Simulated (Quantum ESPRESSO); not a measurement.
# Phonons of Ba with LDA and PBE

Barium (Ba) in the cubic space group Im3̄m. Each set was computed in Quantum ESPRESSO at the lattice constants that its functional gives at zero pressure. Both runs share their settings: phonons by linear response on a 4 × 4 × 4 mesh of wavevectors (a plane-wave cutoff of 857 eV and 12 × 12 × 12 k-points).

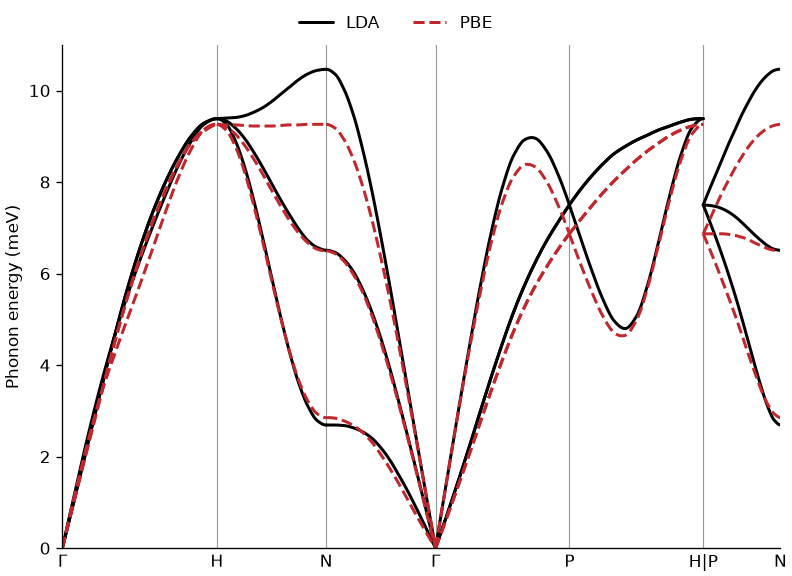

```
functional  lattice constants  highest frequency on the path
       LDA        a = 4.770 Å                       10.5 meV
       PBE        a = 5.029 Å                        9.3 meV
```

The larger the cell, the lower the top of the spectrum: from LDA to PBE the volume grows by 17.2 % and the highest frequency falls by 11.5 %. At H the lowest branch lies at 9.4 meV (LDA) and 9.3 meV (PBE).

Wall times in the study that this comes from, which may hold more runs than are used here (Ba, 1 atom, k-mesh 12×12×12, cutoff 63 Ry), on shared hosts:

| program | run | level | q-mesh | hardware | wall time |
| --- | --- | --- | --- | --- | --- |
| Quantum ESPRESSO's pw.x | SCF | LDA | – | 4 MPI ranks of Arm Neoverse V2 | 6.8 s |
| Quantum ESPRESSO's ph.x | phonons by linear response | LDA | 4×4×4 | 4 MPI ranks of Arm Neoverse V2 | 31 min |
| Quantum ESPRESSO's matdyn.x | phonon dispersion | LDA | 4×4×4 | 1 thread of Arm Neoverse V2 | 0.46 s |
| Quantum ESPRESSO's pw.x | SCF | PBE | – | 4 MPI ranks of Arm Neoverse V1 | 12 s |
| Quantum ESPRESSO's ph.x | phonons by linear response | PBE | 4×4×4 | 4 MPI ranks of Arm Neoverse V1 | 60 min |
| Quantum ESPRESSO's matdyn.x | phonon dispersion | PBE | 4×4×4 | 1 thread of Arm Neoverse V1 | 0.45 s |

Each time is that of one step. Some steps read the files of earlier runs, which need not all be listed here.

[This study's Quantum ESPRESSO runs used version 7.5.]
